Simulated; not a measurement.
# Os: superlattices

The question, for Os: the formation energy and gap of short-period superlattices.

Program: an electronic-structure code. Level of theory: DFT PBE, scalar-relativistic, plane waves, PAW. These are calculated values, not measurements.

2 further runs of the same task are left out: 2 set aside as unsound or not needed.

**1. Starting point**

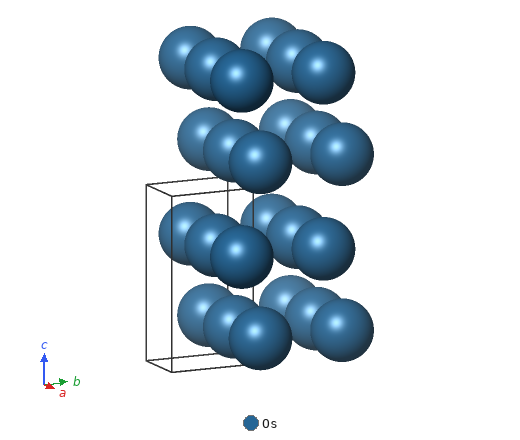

Start, viewed slightly off an axis; osmium blue. 3×2×2 cells are drawn.

As a file:

```
Os
1.0
     2.75279    0.00000    0.00000
    -1.37640    2.38399    0.00000
     0.00000    0.00000    4.35086
Os
2
Direct
  0.33333 0.66667 0.25000
  0.66667 0.33333 0.75000
```

It is the result of an earlier relaxation at this level (volume 14.28 Å³/atom; gap on the mesh: none (metal)).

**2. The partner compound**

Re is put into the same structure and relaxed.

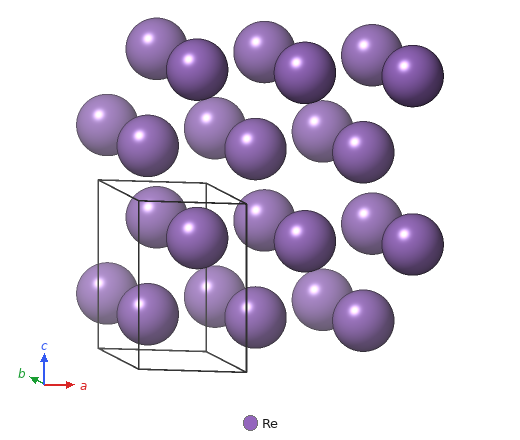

The starting cell, seen slightly off an axis (rhenium purple). 3×2×2 cells are drawn; atoms on the faces stand again on the opposite ones.

**3. Probe: one point at the start (Re)**

File input.yaml:

```yaml
crystal:
  lattice:
    - [2.7999841138, 0.0, 0.0]
    - [-1.3999920569, 2.4248573728, 0.0]
    - [0.0, 0.0, 4.4254529685]
  atoms:
    - { symbol: Re, position: [0.3333333333, 0.6666666667, 0.25] }
    - { symbol: Re, position: [0.6666666667, 0.3333333333, 0.75] }
basis:
  ecutwfc: 420
kpoints:
  mp_grid: { grid: [9, 9, 4] }
hamiltonian:
  xc: pbe
scf:
  occupations: { method: gaussian, width: 0.1 }
output:
  forces: true
  stress: true
  eigenvalues: true
```

The run is started by

```
dft run input.yaml --threads 2 --pin off --max-ram 5120MiB --backend cpu --events-out ev --progress --plain --runs-dir out
```

The log of the run (excerpt; [...] marks lines left out):

```text
Warning: RAYON_NUM_THREADS=2 ignored (pool sized by the plan → 2); use --threads N
[...]
Pseudopotentials: kind: paw
Pseudopotential: Re, paw, valence charge 15, recommended cutoff 420 eV (normal), Re.paw
Functional definition: PBE
[...]
Crystal: 2 atoms, lattice volume = 30.047 Å³
Basis set: ecut = 420 eV, 591 PW (Γ), exchange–correlation on 40×40×60 points (8 copies of the dense FFT grid, shifted against one another)
Bands: 19, of which v1, the nominal top of the filled ones, is band 15 counted from 1 (14 counted from 0)
Symmetry: 24 space group operations
Space group: P63/mmc (ITA 194), of the structure as read, at distance tolerance 3.1e-5 Å
k-points: 36 of 324
[...]
SCF converged after 6 iterations
Free energy (F): -21736.136805 eV
[...]
E sigma→0 (E₀):  -21736.133477 eV
Entropy (-TS):   -0.006657 eV (-3.329 meV/atom)
Fermi energy:    23.384731 eV
[...]
--- Forces (eV/Å), atoms counted from 1 ---
  atom   1  Re     0.00000000     0.00000000     0.00000000
  atom   2  Re     0.00000000    -0.00000000     0.00000000
[...]
--- Stress (GPa, compression-positive) ---
       -5.296679       0.000000       0.000000
        0.000000      -5.296679       0.000000
        0.000000       0.000000       5.517609
  P = ⅓ Tr σ = -1.6919 GPa (-16.919 kbar)
--- Band table (eV; the first three rows and the last of 36) ---
  k-point 0: bands = ["-56.3563", "-56.2333", "-18.8406", "-17.8821", "-17.8821", "-17.6977", "-17.6977", "-17.6138", "13.6911", "16.9685", "21.8554", "21.8554", "22.1545", "22.7288", "22.7288", "23.4240", "23.4240", "24.2194", "26.6966"]
[...]
```

Wall time 0.38 s (2 threads of AMD EPYC 9R45 (Zen 5), shared host); peak memory 0.32 GiB.

Read-out: pressure -1.7 GPa, largest force 0.00 eV/Å, gap on this mesh none (metal). By this gap the next run takes a mesh of 18×18×10.

**4. Relaxing cell and atoms (Re)**

input.yaml, as its differences from that of step 3:

```diff
@@ -11,3 +11,3 @@
 kpoints:
-  mp_grid: { grid: [9, 9, 4] }
+  mp_grid: { grid: [18, 18, 10] }
 hamiltonian:
@@ -20 +20,10 @@
   eigenvalues: true
+  write_density: true
+  write_potential: true
+  elf: true
+  volumetric_format: npy
+relax:
+  adjacent_minimum: "off"
+  f_tol: 0.005
+  max_steps: 80
+  cell: { stress_tol: 0.05 }
```

The run is started by

```
dft run input.yaml --threads 2 --pin off --max-ram 5120MiB --backend cpu --events-out ev --progress --plain --runs-dir out
```

The log of the run (excerpt; [...] marks lines left out):

```text
Warning: RAYON_NUM_THREADS=2 ignored (pool sized by the plan → 2); use --threads N
[...]
[... 3 set-up lines as earlier in the session ...]
[...]
Crystal: 2 atoms, lattice volume = 30.047 Å³
Basis set: ecut = 420 eV, 591 PW (Γ), exchange–correlation on 40×40×60 points (8 copies of the dense FFT grid, shifted against one another)
[...]
relax step   4: F+E_penalty+E_count = -21736.15686440 eV  Δ(F+E_penalty+E_count) = -2.038e-4 eV  max|allowed force component| = 9.021e-17 eV/Å  Δτ_max = 0.0000 Å  P = +0.058 GPa  Ω = 29.896 Å³  energy of the carried Pulay correction = +1.548e-4 eV  (6 SCF iters, dr2 threshold 2.00e-7 eV, accepted)
[...]
SCF iter   1: F=—  HF=-21736.156894 eV  |F-HF|=—  |Δ(HF+E_count)|=         —  Δρ=5.76e-6  dr2=4.05e-9  ethr=1.20e-11  ⟨swp⟩=3.0  Hψ=24641  notcnv=0
```

**5. The log goes on: the second end member**

The log, continued (excerpt; [...] marks lines left out):

```text
[...]
SCF iter   2: F=-21736.156860 eV  HF=-21736.156860 eV  |F-HF|=7.60e-10  |Δ(HF+E_count)|=   3.35e-5  Δρ=2.83e-6  dr2=8.05e-10  ethr=1.20e-11  ⟨swp⟩=2.0  Hψ=6866  notcnv=0
[...]
  F+E_penalty+E_count = -21736.15673057 eV   max|allowed force component| = 0.000e0 eV/Å   (the final SCF, on the basis selected at the relaxed cell)
  cell:  # Å, volume = 29.9009 Å³
    - [2.77484708287631, 0.0, 0.0]
    - [-1.387423541438155, 2.403088065388028, 0.0]
    - [0.0, 0.0, 4.484108430655238]
  atoms:
    - { symbol: Re, position: [0.3333333333333333, 0.6666666666666666, 0.24999999999999997] }
    - { symbol: Re, position: [0.6666666666666666, 0.3333333333333333, 0.75] }
```

It took 8.5 s on 2 threads of AMD EPYC 9R45 (Zen 5), shared host; peak memory 0.44 GiB.

The steps of the relaxation:

| step | energy from step 1 (eV/cell) | largest force component (eV/Å) | pressure (GPa) | volume (Å³) |
| --- | --- | --- | --- | --- |
| 1 | 0.0000 | 0.0000 | -1.54 | 30.05 |
| 2x | 0.0201 | 0.0000 | 6.51 | 29.41 |
| 3 | -0.0137 | 0.0000 | -0.36 | 29.93 |
| 4 | -0.0139 | 0.0000 | 0.06 | 29.90 |
| 5 | -0.0139 | 0.0000 | 0.00 | 29.90 |
| 6 | -0.0138 | 0.0000 | 0.00 | 29.90 |

Step 1 is the start. Step 6 repeats the geometry before on a plane-wave basis chosen anew for that cell, so the energy can jump there without any move; the table keeps such jumps. 1 step was tried and not accepted (marked x).

| input's cell | before | after | change |
| --- | --- | --- | --- |
| a (Å) | 2.800 | 2.775 | -0.9 % |
| b (Å) | 2.800 | 2.775 | -0.9 % |
| c (Å) | 4.425 | 4.484 | +1.3 % |
| volume (Å³/atom) | 15.02 | 14.95 | -0.5 % |

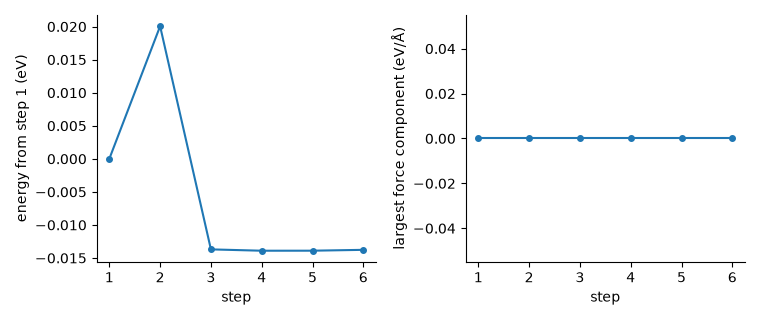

How energy and force went from step to step.

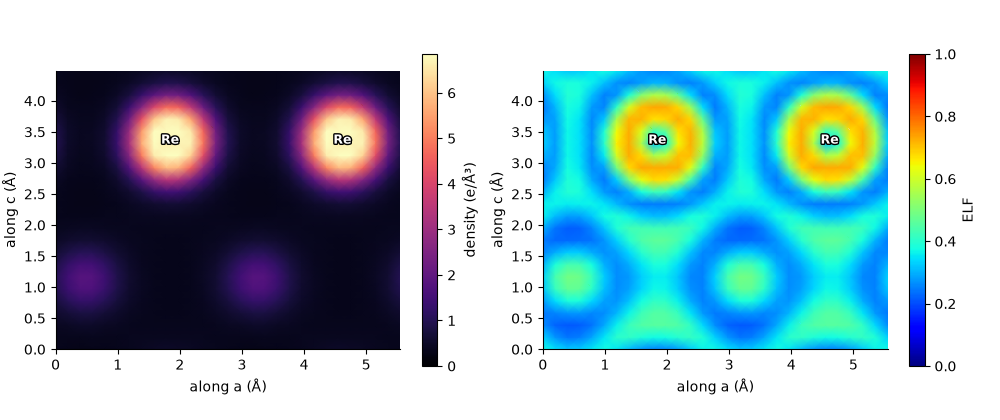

Density (left) and ELF (right) in a lattice plane of the grid's cell (edges 2.77 and 4.48 Å, at 0.333 of the third edge), which holds Re. Only atoms in the plane are labelled. Both are smooth fields of the valence electrons: close to the nuclei they are not physical.

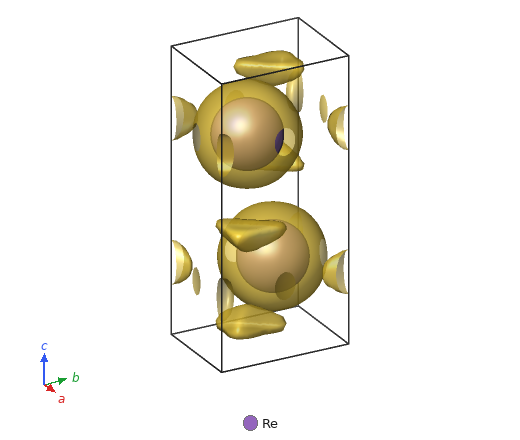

Surface of ELF = 0.43, drawn in one cell.

Outside the cores ELF peaks at 0.49 between the atoms, 1.6 Å from Re.

**6. Changed: xc_grid 3, mp_grid.shift [0.5, 0.5, 0.5], mixing.algorithm msr1, mixing.beta 0.1**

File input.yaml:

```yaml
crystal:
  lattice:
    - [2.7748470829, 0.0, 0.0]
    - [-1.3874235414, 2.4030880654, 0.0]
    - [0.0, 0.0, 4.4841084307]
  atoms:
    - { symbol: Re, position: [0.3333333333, 0.6666666667, 0.25] }
    - { symbol: Re, position: [0.6666666667, 0.3333333333, 0.75] }
basis:
  ecutwfc: 420
  xc_grid: 3
kpoints:
  mp_grid: { grid: [18, 18, 10], shift: [0.5, 0.5, 0.5] }
hamiltonian:
  xc: pbe
scf:
  occupations: { method: gaussian, width: 0.1 }
  mixing: { algorithm: msr1, beta: 0.1 }
output:
  forces: true
  eigenvalues: true
  stress: true
```

The run is started by

```
dft run input.yaml --threads 2 --pin off --max-ram 5120MiB --backend cpu --events-out ev --progress --plain --runs-dir out
```

The log of the run (excerpt; [...] marks lines left out):

```text
Warning: crystal.symmetry: narrowed to the stabiliser of the k-point mesh — unitary ops 24 → 8; excluded 16 operations that carry a point of the 18×18×10 mesh (shift [0.5, 0.5, 0.5]) off the mesh (the run samples exactly the mesh kpoints.mp_grid names, as under crystal.symmetry.detect: [...]
Warning: RAYON_NUM_THREADS=2 ignored (pool sized by the plan → 2); use --threads N
[...]
[... 3 set-up lines as earlier in the session ...]
[...]
Crystal: 2 atoms, lattice volume = 29.901 Å³
[...]
Fermi energy:    23.536224 eV
[...]
--- Forces (eV/Å), atoms counted from 1 ---
  atom   1  Re     0.00302869    -0.00174862     0.00000000
  atom   2  Re    -0.00302869     0.00174862     0.00000000
[...]
--- Stress (GPa, compression-positive) ---
        0.010292       0.048418       0.000000
        0.048418       0.066200       0.000000
        0.000000       0.000000      -0.051931
  P = ⅓ Tr σ = 0.0082 GPa (0.082 kbar)
--- Band table (eV; the first three rows and the last of 450) ---
  k-point 0: bands = ["-56.2373", "-56.1253", "-18.7059", "-17.7375", "-17.7230", "-17.5766", "-17.5552", "-17.5442", "13.9155", "17.1251", "21.6960", "22.0817", "22.2480", "22.7289", "22.8909", "23.6017", "23.6850", "23.8463", "26.9048"]
[...]
```

It took 2.3 s on 2 threads of AMD EPYC 9R45 (Zen 5), shared host; peak memory 0.51 GiB.

| run | ending | energy change | pressure (GPa) | gap (eV) | force (eV/Å) | cycles | time |
| --- | --- | --- | --- | --- | --- | --- | --- |
| step 4 | converged | 0 | 0.0 | 0.00 | 0.00 | - | 8.5 s |
| variant | converged | -0.6 meV/atom | 0.0 | 0.00 | 0.00 | 6 | 2.3 s |

Changing the numerical grids, k-point mesh and mixing moves the energy by -0.6 meV/atom.

**7. The 2/2 superlattice along [001]**

m/n counts planes of the exchanged element. Cell and atoms relax; the formation energy counts from both relaxed end members (-11384.5457 eV an atom, and -10868.0763 eV an atom for Re).

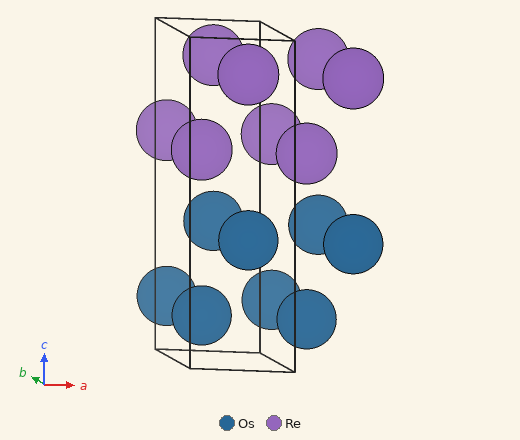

The cell before any run, seen slightly off an axis (osmium blue, rhenium purple). 2×2×1 cells are drawn; atoms on the faces stand again on the opposite ones.

**8. Relaxation**

File input.yaml:

```yaml
crystal:
  lattice:
    - [2.774117053, 0.0, 0.0]
    - [-1.3870585265, 2.402455841, 0.0]
    - [0.0, 0.0, 8.7691387152]
  atoms:
    - { symbol: Os, position: [0.3333333333, 0.6666666667, 0.125] }
    - { symbol: Os, position: [0.6666666667, 0.3333333333, 0.375] }
    - { symbol: Re, position: [0.3333333333, 0.6666666667, 0.625] }
    - { symbol: Re, position: [0.6666666667, 0.3333333333, 0.875] }
basis:
  ecutwfc: 420
kpoints:
  mp_grid: { grid: [15, 15, 4] }
hamiltonian:
  xc: pbe
scf:
  occupations: { method: gaussian, width: 0.1 }
output:
  forces: true
  stress: true
  eigenvalues: true
  populations: true
  write_density: true
  write_potential: true
  elf: true
  volumetric_format: npy
relax:
  adjacent_minimum: "off"
  f_tol: 0.01
  max_steps: 45
  cell: { stress_tol: 0.05 }
```

The run is started by

```
dft run input.yaml --threads 2 --pin off --max-ram 5120MiB --backend cpu --events-out ev --progress --plain --runs-dir out
```

The log of the run (excerpt; [...] marks lines left out):

```text
Warning: RAYON_NUM_THREADS=2 ignored (pool sized by the plan → 2); use --threads N
[...]
[... 1 set-up line as earlier in the session ...]
Pseudopotential: Os, paw, valence charge 16, recommended cutoff 420 eV (normal), Os.paw
[... 2 set-up lines as earlier in the session ...]
[...]
Crystal: 4 atoms, lattice volume = 58.444 Å³
[...]
relax step   5: F+E_penalty+E_count = -44505.43547324 eV  Δ(F+E_penalty+E_count) = -3.887e-4 eV  max|allowed force component| = 6.613e-2 eV/Å  Δτ_max = 0.0059 Å  P = +0.689 GPa  Ω = 58.302 Å³  energy of the carried Pulay correction = +1.134e-4 eV  (6 SCF iters, dr2 threshold 4.00e-7 eV, accepted)
[...]
SCF iter   4: F=—  HF=-44505.435912 eV  |F-HF|=—  |Δ(HF+E_count)|=   1.30e-5  Δρ=1.10e-5  dr2=1.52e-7  ethr=9.45e-9  ⟨swp⟩=2.0  Hψ=4941  notcnv=0
```

(Part 1 of 4 ends here.)
